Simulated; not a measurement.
# Spin–orbit coupling in the absorption of SnS

SnS, orthorhombic, space group Pnma (No. 62), with a = 11.200 Å, b = 3.987 Å and c = 4.334 Å. Both runs use PBE on 4 × 6 × 6 k-points, from independent transitions between the bands; one adds spin–orbit coupling. The plot shows ε₂ for a field along the crystal's 11.20 Å period.

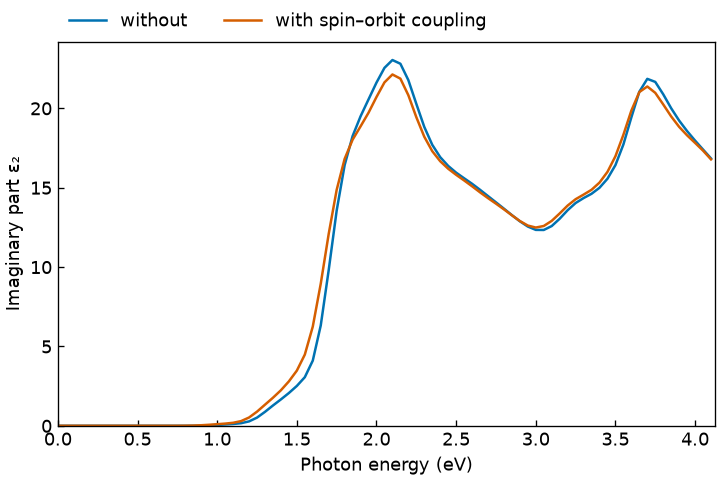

| run | smallest vertical gap (eV) | ε∞, field along the crystal's 11.20 Å period | one peak of ε₂ (eV) |
| --- | --- | --- | --- |
| without | 0.98 | 15.52 | 2.1 |
| with spin–orbit coupling | 0.97 | 15.66 | 2.1 |

The smallest vertical gap changes by less than 0.02 eV. In the range drawn the two curves lie at most 11 % of the tallest peak apart. Small bumps can be left over from the k-mesh. Local fields are left out. PBE as a rule gives too small a gap.

Values given without a source come from calculations.

Measured cost of the runs behind these results (SCF and optical response, SnS, 8 atoms, k-mesh 2×6×5, cutoff 420 eV, dense mesh 4×6×6), all on 8 threads of Arm Neoverse V1, shared host:

| level | wall time |
| --- | --- |
| PBE | 1.9 min |
| PBE, spin-orbit | 28 min |
